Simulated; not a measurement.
**LiF (Fm-3m): V_F, q = −1**

Aim: the structure, spin and electronic states of V_F in LiF (Fm-3m) with charge −1. The model is a cell of 54 host atoms with 1 F taken out.

Method: plane-wave PAW DFT, PBEsol; relaxation and single points of a defect supercell at fixed charge in a uniform background.

## Step 1: The structure

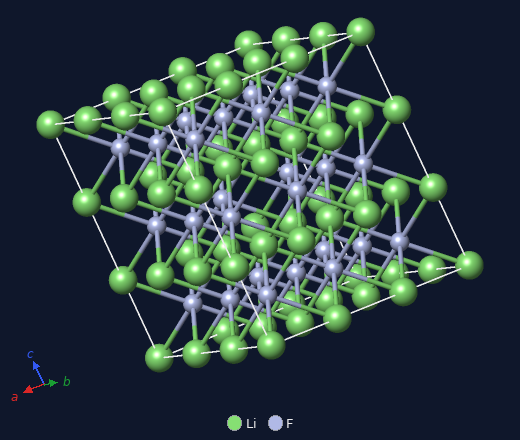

The cell as given, slightly off an axis (lithium green, fluorine light blue). Bonds to atoms that aren't drawn are left out. Some periodic images of atoms are drawn too.

The cell holds 53 atoms: 27 Li and 26 F. Cell: a = 8.372 Å, b = 8.372 Å, c = 8.372 Å, α = 60.0°, β = 60.0°, γ = 60.0°. It derives from LiF (space group Fm-3m). Nearest the centre at fractional (0.500, 0.500, 0.500): Li28 at 1.97 Å, Li32 at 1.97 Å, Li44 at 1.97 Å, Li34 at 1.97 Å, Li50 at 1.97 Å, Li46 at 1.97 Å, F16 at 2.79 Å, F39 at 2.79 Å. The cell carries charge −1.

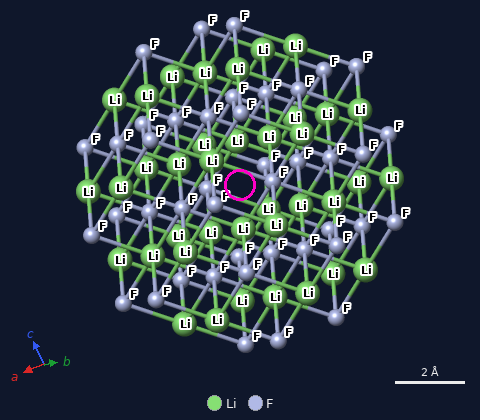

The atoms within 5 Å of the centre. A ring marks the centre wherever it is empty.

As a file:

```xyz
53
Lattice="0.0000 5.9197 5.9197 5.9197 0.0000 5.9197 5.9197 5.9197 0.0000" Properties=species:S:1:pos:R:3 pbc="T T T"
Li    0.0000    0.0000    0.0000
F     1.9732    1.9732    1.9732
Li    1.9732    1.9732    0.0000
F     3.9465    3.9465    1.9732
Li    3.9465    3.9465    0.0000
F     5.9197    5.9197    1.9732
Li    1.9732    0.0000    1.9732
F     3.9465    1.9732    3.9465
Li    3.9465    1.9732    1.9732
F     5.9197    3.9465    3.9465
Li    5.9197    3.9465    1.9732
F     7.8930    5.9197    3.9465
Li    3.9465    0.0000    3.9465
F     5.9197    1.9732    5.9197
Li    5.9197    1.9732    3.9465
F     7.8930    3.9465    5.9197
Li    7.8930    3.9465    3.9465
F     9.8662    5.9197    5.9197
Li    0.0000    1.9732    1.9732
F     1.9732    3.9465    3.9465
Li    1.9732    3.9465    1.9732
F     3.9465    5.9197    3.9465
Li    3.9465    5.9197    1.9732
F     5.9197    7.8930    3.9465
Li    1.9732    1.9732    3.9465
F     3.9465    3.9465    5.9197
Li    3.9465    3.9465    3.9465
Li    5.9197    5.9197    3.9465
F     7.8930    7.8930    5.9197
Li    3.9465    1.9732    5.9197
F     5.9197    3.9465    7.8930
Li    5.9197    3.9465    5.9197
F     7.8930    5.9197    7.8930
Li    7.8930    5.9197    5.9197
F     9.8662    7.8930    7.8930
Li    0.0000    3.9465    3.9465
F     1.9732    5.9197    5.9197
Li    1.9732    5.9197    3.9465
F     3.9465    7.8930    5.9197
Li    3.9465    7.8930    3.9465
F     5.9197    9.8662    5.9197
Li    1.9732    3.9465    5.9197
F     3.9465    5.9197    7.8930
Li    3.9465    5.9197    5.9197
F     5.9197    7.8930    7.8930
Li    5.9197    7.8930    5.9197
F     7.8930    9.8662    7.8930
Li    3.9465    3.9465    7.8930
F     5.9197    5.9197    9.8662
Li    5.9197    5.9197    7.8930
F     7.8930    7.8930    9.8662
Li    7.8930    7.8930    7.8930
F     9.8662    9.8662    9.8662
```

Known beforehand: the electronic dielectric constant, 2.09, and the static one, 9.46, from a response run on this crystal (DFPT, PBEsol) at that run's own cell.

The relaxed host is scaled by −1.5 % along all axes; the dielectric constants are those of the unstrained host.

The cell's shortest repeat is 8.4 Å.

## Step 2: Relaxation, PBEsol

Random displacements of about 0.05 Å break the site symmetry at the start, so that the relaxation can reach a distorted minimum if there is one. Forces are taken at one point at (¼, ¼, ¼). The cell holds 1 electron more than the neutral one, with a uniform background that keeps it neutral on the whole.

File qm1.relax/input.yaml:

```yaml
crystal:
  lattice:
    - [0.0, 1.97324444, 1.97324444]
    - [1.97324444, 0.0, 1.97324444]
    - [1.97324444, 1.97324444, 0.0]
  atoms:
    - { symbol: Li, position: [0.0, 0.0, 0.0] }
    - { symbol: F, position: [0.5, 0.5, 0.5] }
  supercell: [3, 3, 3]
  defects: [{ vacancy: 27 }]
total_charge: -1
basis:
  ecutwfc: 420
  xc_grid: 2
hamiltonian:
  xc: pbesol
  pseudopotentials: { kind: paw, paw: { folder: soft_1 }, xc_functional: pbe }
kpoints:
  mp_grid: { grid: [1, 1, 1], shift: [0.25, 0.25, 0.25] }
scf:
  occupations: { method: fixed }
  max_iter: 100
output:
  forces: true
  charged_corrections: { epsilon: 2.09, static_epsilon: 9.46 }
relax:
  f_tol: 0.02
  max_steps: 80
  random_displacement: { amplitude: 0.05, seed: 8358 }
checkpoint:
  write: "../qm1.relax.run"
  compress: false
  write_wavefunctions: true
  write_every: 100000
```

Command:

```
dft run input.yaml --threads 4 --pin off --max-ram 7536MiB --backend cpu --events-out ev --progress --plain --runs-dir out
```

Numbers of over 12 decimals in the logs are rounded to 6 here.

What it wrote:

```text
[... repeated set-up lines and file paths are left out, and long positions are rounded to six places ...]
Engine: dft, aarch64-unknown-linux-gnu
Pseudopotentials: kind: paw
Pseudopotential: Li, paw, valence charge 3, recommended cutoff 420 eV (normal), soft_1/Li.paw
Pseudopotential: F, paw, valence charge 7, recommended cutoff 420 eV (normal), soft_1/F.paw
Functional definition: PBEsol
  exchange = pbesol_x
  correlation = pbesol_c
Crystal: 53 atoms, lattice volume = 414.893 Å³
Basis set: ecut = 420 eV, 7991 PW (Γ), exchange–correlation on 120×120×120 points (8 copies of the dense FFT grid, shifted against one another)
Bands: 185, of which v1, the nominal top of the filled ones, is band 132 counted from 1 (131 counted from 0)
Symmetry: 1 space group operations
k-points: 1
Non-local potential: Li, projectors of the file, l = 0: 3, l = 1: 2, l = 2: 1
Non-local potential: F, projectors of the file, l = 0: 2, l = 1: 2, l = 2: 1
PAW form: soft (Blöchl's): semilocal exchange-correlation on the pseudo side does not see the compensation charge
PAW frozen core: F, regenerated for the run's functional, and the local potential with it (the file was generated under x = pbe(κ = 0.804, μ = 0.219515), c = pbe(β = 0.066725))
PAW one-centre angular grid: Li, 110 points (default); XC on 64 Gauss nodes
PAW one-centre angular grid: F, 110 points (default); XC on 64 Gauss nodes
Initial density: superposition of atomic densities (chi_scale 0.1, normalization cell, long waves kept (reshape's long-wave potential 0.29 eV rms))
Initial wavefunctions: pseudopotential atomic-orbital guess
Functional: x = pbesol(κ = 0.804, μ = 0.123457), c = pbesol(β = 0.046)
SCF iter   1: F=—  HF=-26364.739408 eV  |F-HF|=—  |Δ(HF+E_count)|=         —  Δρ=7.29e-2  dr2=1.84e1  ethr=3.10e-3  ⟨swp⟩=4.0  Hψ=610  notcnv=0  defer=49
preconditioner: auto → Resta (q_TF=auto, 2.530 Å⁻¹)  ε∞=2.8  [insulator: Δε(μ)=4.340 eV  Ē_g=19.797 eV  n_scr=112 (ndim 8)  ℏωp=26.4 eV  f_vac=0.000  ε∞_Penn≈2.8]
SCF iter   2: F=—  HF=-26362.774391 eV  |F-HF|=—  |Δ(HF+E_count)|=    1.97e0  Δρ=3.55e-2  dr2=4.36e0  ethr=3.10e-3  ⟨swp⟩=2.0  Hψ=268  notcnv=0  defer=45
SCF iter   3: F=—  HF=-26362.760930 eV  |F-HF|=—  |Δ(HF+E_count)|=   1.35e-2  Δρ=1.41e-2  dr2=8.60e-1  ethr=1.65e-3  ⟨swp⟩=3.0  Hψ=277  notcnv=0  defer=48
SCF iter   4: F=—  HF=-26362.663215 eV  |F-HF|=—  |Δ(HF+E_count)|=   9.77e-2  Δρ=2.21e-3  dr2=1.36e-2  ethr=3.26e-4  ⟨swp⟩=3.0  Hψ=306  notcnv=0  defer=51
SCF iter   5: F=—  HF=-26362.671464 eV  |F-HF|=—  |Δ(HF+E_count)|=   8.25e-3  Δρ=8.25e-4  dr2=2.36e-3  ethr=5.17e-6  ⟨swp⟩=2.0  Hψ=273  notcnv=0  defer=51
SCF iter   6: F=—  HF=-26362.671576 eV  |F-HF|=—  |Δ(HF+E_count)|=   1.12e-4  Δρ=3.53e-4  dr2=3.62e-4  ethr=8.95e-7  ⟨swp⟩=2.0  Hψ=247  notcnv=0  defer=51
SCF iter   7: F=—  HF=-26362.671500 eV  |F-HF|=—  |Δ(HF+E_count)|=   7.70e-5  Δρ=7.91e-5  dr2=2.40e-5  ethr=1.37e-7  ⟨swp⟩=2.0  Hψ=244  notcnv=0  defer=51
SCF iter   8: F=-26362.671503 eV  HF=-26362.671503 eV  |F-HF|=3.16e-7  |Δ(HF+E_count)|=   3.50e-6  Δρ=1.84e-5  dr2=1.10e-6  ethr=3.79e-9  ⟨swp⟩=4.0  Hψ=454  notcnv=0
SCF 1 converged in 8 iterations: F = -26362.671503 eV  dr2 = 1.10e-6
  greatest PAW one-centre occupation: 1.000 electrons in one spin orbital (limit 2), on the Li atom at site 51 (counted from 0), in its partial waves of l = 0
relax step   1: F+E_penalty+E_count = -26362.67150269 eV  Δ(F+E_penalty+E_count) = +0.000e0 eV  max|allowed force component| = 9.232e-1 eV/Å  Δτ_max = 0.0000 Å  (8 SCF iters, dr2 threshold 1.00e-5 eV, accepted)
[... the SCF cycles and remarks between the steps are left out from here to the last step ...]
relax step   2: F+E_penalty+E_count = -26363.26489179 eV  Δ(F+E_penalty+E_count) = -5.934e-1 eV  max|allowed force component| = 5.555e-1 eV/Å  Δτ_max = 0.0808 Å  (6 SCF iters, dr2 threshold 5.33e-5 eV, accepted)
relax step   3: F+E_penalty+E_count = -26363.58545715 eV  Δ(F+E_penalty+E_count) = -3.206e-1 eV  max|allowed force component| = 7.198e-2 eV/Å  Δτ_max = 0.0892 Å  (6 SCF iters, dr2 threshold 1.93e-5 eV, accepted)
SCF iter   1: F=—  HF=-26363.590028 eV  |F-HF|=—  |Δ(HF+E_count)|=         —  Δρ=1.43e-3  dr2=2.14e-3  ethr=1.50e-5  ⟨swp⟩=5.0  Hψ=341  notcnv=0  defer=51
SCF iter   2: F=—  HF=-26363.590886 eV  |F-HF|=—  |Δ(HF+E_count)|=   8.57e-4  Δρ=7.47e-4  dr2=6.71e-4  ethr=8.10e-7  ⟨swp⟩=1.0  Hψ=193  notcnv=0  defer=49
SCF iter   3: F=—  HF=-26363.591216 eV  |F-HF|=—  |Δ(HF+E_count)|=   3.30e-4  Δρ=9.04e-5  dr2=2.16e-5  ethr=2.54e-7  ⟨swp⟩=2.0  Hψ=273  notcnv=0  defer=46
SCF iter   4: F=—  HF=-26363.591468 eV  |F-HF|=—  |Δ(HF+E_count)|=   2.52e-4  Δρ=3.43e-5  dr2=2.82e-6  ethr=8.19e-9  ⟨swp⟩=2.0  Hψ=243  notcnv=0  defer=44
SCF iter   5: F=—  HF=-26363.591469 eV  |F-HF|=—  |Δ(HF+E_count)|=   7.39e-7  Δρ=9.00e-6  dr2=2.26e-7  ethr=1.07e-9  ⟨swp⟩=2.0  Hψ=220  notcnv=0  defer=44
SCF iter   6: F=-26363.591469 eV  HF=-26363.591469 eV  |F-HF|=2.29e-8  |Δ(HF+E_count)|=   9.21e-8  Δρ=4.07e-6  dr2=3.82e-8  ethr=3.79e-11  ⟨swp⟩=4.0  Hψ=454  notcnv=0
SCF 4 converged in 6 iterations: F = -26363.591469 eV  dr2 = 3.82e-8
relax step   4: F+E_penalty+E_count = -26363.59146869 eV  Δ(F+E_penalty+E_count) = -6.012e-3 eV  max|allowed force component| = 7.069e-3 eV/Å  Δτ_max = 0.0126 Å  (6 SCF iters, accepted)
NSCF: frozen V_eff on 1 k-points
the band table was solved once a step of the walk had ended and its energy, with any forces and stress, was formed, with the checks that follow a solve (899 applications of the Hamiltonian). They found nothing against the state; [...]
SCF converged after 6 iterations
Free energy (F): -26363.591469 eV
Harris-Foulkes:  -26363.591469 eV  (|F-HF|=2.29e-8)
Internal energy: -26363.591469 eV  (E = F + TS)
E sigma→0 (E₀):  -26363.591469 eV
Fermi energy:    8.255620 eV
--- Per-component energies (eV) ---
  E_band       = -3064.232696
  E_kinetic    = 5654.716640
  E_local      = -17139.979107  (includes V_loc(G=0)·N_el)
  E_nonlocal   = 1758.985411
  E_hartree    = 5959.750648
  E_xc         = -2253.353730
  E_vxc        = -2911.682784  (∫ρ·V_xc dr)
  E_paw        = -5770.876792  (= ΣΔE_a)
  E_vpaw       = -2345.819053  (= ΣTr[D̂ρ^β])
  E_aug_tail   = 0.026332  (compensation charges beyond the density's cutoff)
  E_ewald      = -14573.964379
  E_core_change = 1.103509  (= ΣΔE_core)
  E_smearing   = -0.000000  (= −TS)
  E_closure    = -0.000000  (closes the sum)
  E_deformation_potential = -16.297191  (in the stress; not in F)
  Σ components = -26363.591469   (vs F -26363.591469, Δ=0.00e0)
--- Forces (eV/Å), atoms counted from 1 ---
  atom   1  Li     0.00021589    -0.00029897     0.00166513
  atom   2  F     -0.00156445    -0.00317721    -0.00024633
  [... 7 atoms left out ...]
  atom  10  F     -0.00333202    -0.00433268     0.00172427
  [... 15 atoms left out ...]
  atom  26  F     -0.00230255     0.00045767    -0.00133886
  [... 1 atom left out ...]
  atom  28  Li    -0.00307497     0.00316010     0.00554400
  [... 2 atoms left out ...]
  atom  31  F      0.00332591    -0.00119544     0.00125760
  atom  32  Li     0.00366351     0.00147397     0.00091002
  [... 1 atom left out ...]
  atom  34  Li    -0.00161643    -0.00185303     0.00196214
  [... 8 atoms left out ...]
  atom  43  F     -0.00115767     0.00243498     0.00108210
  atom  44  Li     0.00186840     0.00192235    -0.00090796
  [... 1 atom left out ...]
  atom  46  Li     0.00109323    -0.00497878    -0.00305499
  [... 3 atoms left out ...]
  atom  50  Li     0.00212696    -0.00139399    -0.00374355
  [... 3 atoms left out ...]
  max |Σ_I F_I| component: 2.14e-5 eV/Å
--- Charged-cell corrections in eV (Makov–Payne, q = -1.000 e, ε = 9.460) ---
  F (periodic)     = -26363.591469  (uncorrected; the corrections below are reported, never added to it)
  E_corr1          = +0.294730  (monopole, q²α_M/2εL)
  F Makov-Payne    = -26363.296738  (F + E_corr1; no measured alignment; for a localised charge, not one spread in a band: unchecked)
  no potential alignment in this run, which stands beside a crystal: run the host's input off dft write-host-input, and read the two finished runs by dft place-levels (neither reads a slab, a wire or a sheet, whose cell leaves a vacuum)
--- Band table (eV) ---
  k-point 0: bands = ["-39.1086", "-39.0305", "-39.0133", "-38.9959", [... 177 left out ...] "18.8230", "18.8670", "19.3056", "19.5874"]
--- Relaxed structure (4 steps of the walk, 4 accepted, 0 SCFs on fresh bases) ---
  F+E_penalty+E_count = -26363.59146869 eV   max|allowed force component| = 7.069e-3 eV/Å
  atoms:
    - { symbol: Li, position: [1.7371182371322762e-5, 0.001187, 4.1760258546691604e-5] }
    - { symbol: F, position: [0.166727, 0.167825, 0.166698] }
    [... 7 atoms left out ...]
    - { symbol: F, position: [0.159884, 0.500969, 0.499975] }
    [... 15 atoms left out ...]
    - { symbol: F, position: [0.499715, 0.501126, 0.159939] }
    [... 1 atom left out ...]
    - { symbol: Li, position: [0.340714, 0.342286, 0.658732] }
    [... 2 atoms left out ...]
    - { symbol: F, position: [0.500156, 0.841455, 0.159628] }
    - { symbol: Li, position: [0.341112, 0.659780, 0.340907] }
    [... 1 atom left out ...]
    - { symbol: Li, position: [0.341547, 0.660123, 0.659005] }
    [... 8 atoms left out ...]
    - { symbol: F, position: [0.840263, 0.501282, 0.159725] }
    - { symbol: Li, position: [0.658567, 0.342337, 0.340937] }
    [... 1 atom left out ...]
    - { symbol: Li, position: [0.659216, 0.342619, 0.658995] }
    [... 3 atoms left out ...]
    - { symbol: Li, position: [0.659274, 0.660263, 0.341253] }
    [... 3 atoms left out ...]
```

The job ended after 15 s (4 threads of Arm Neoverse V1, shared host; peak memory 0.77 GiB).

The steps of the relaxation:

```csv
step,energy less that of the first step (eV),largest force component (eV/Å)
1,0.0000,0.9232
2,-0.5934,0.5555
3,-0.9140,0.0720
4,-0.9200,0.0071
```

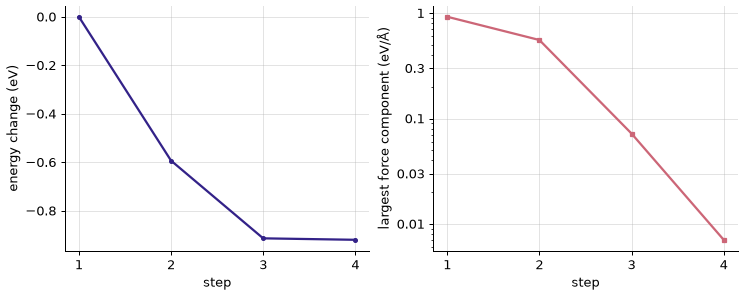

Energy and largest force along the relaxation.

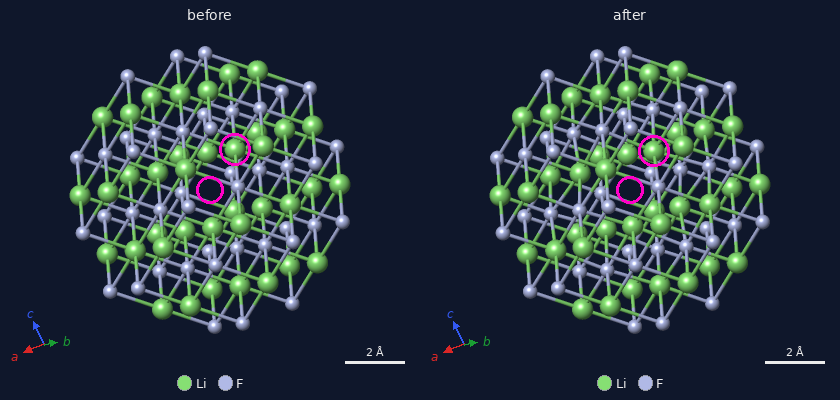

Before and after: the atoms that start within 5 Å of the centre. Li34, which moves most, is ringed if it is among them. A ring with no atom in it marks the empty centre.

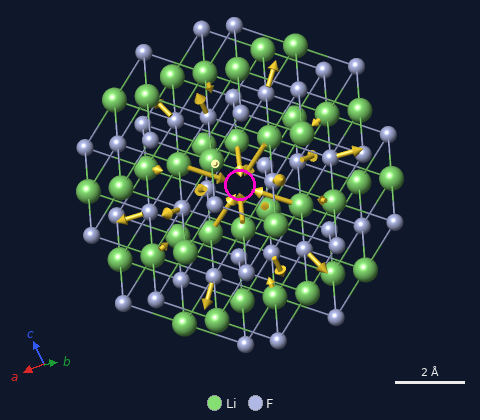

Displacements in the relaxation from the typed sites near the centre, exaggerated, the mean shift taken out; the longest in the cell stands for 0.09 Å. A ring marks the centre wherever it is empty.

The atoms that moved most (Å, from the sites as typed, ahead of the random displacement, the mean shift of all atoms taken out):

```csv
atom,dx,dy,dz,length
Li34,-0.091,0.003,0.002,0.092
Li44,0.091,-0.003,-0.002,0.091
Li32,-0.003,0.091,-0.002,0.091
Li46,0.002,-0.090,0.003,0.090
Li50,0.002,0.003,-0.089,0.089
Li28,-0.001,-0.004,0.089,0.089
F10,-0.002,-0.041,-0.042,0.059
F45,0.003,0.041,0.041,0.058
```

The largest force component ends at 0.0071 eV/Å, within the tolerance of 0.02 eV/Å. The energy fell by 0.92 eV, counted from the randomly displaced start.

The atoms nearest to the centre after the run:

```csv
atom,distance (Å)
Li44,1.875
Li28,1.877
Li32,1.882
Li46,1.884
Li34,1.889
Li50,1.892
F22,2.837
F24,2.842
F26,2.843
F10,2.843
F39,2.844
F12,2.848
F43,2.849
F16,2.853
F29,2.854
F31,2.854
```

[end of part 1 of 2]

[Logs are printed without paths, hosts, clocks, repeated set-up lines and the standing remarks that a program may print on its own settings, such as how far it seeks lower states.]

[Hosts, paths, dates, database ids (printed as entryN), source tags and the programs' standing remarks are cut or masked in the printed files.]

[A defect's name tells the site on which it was built; relaxed atoms can leave that site.]

[For some hosts the program warned that the k-mesh of the response run may be too coarse for force constants and the static dielectric constant; such warnings are not shown here.]
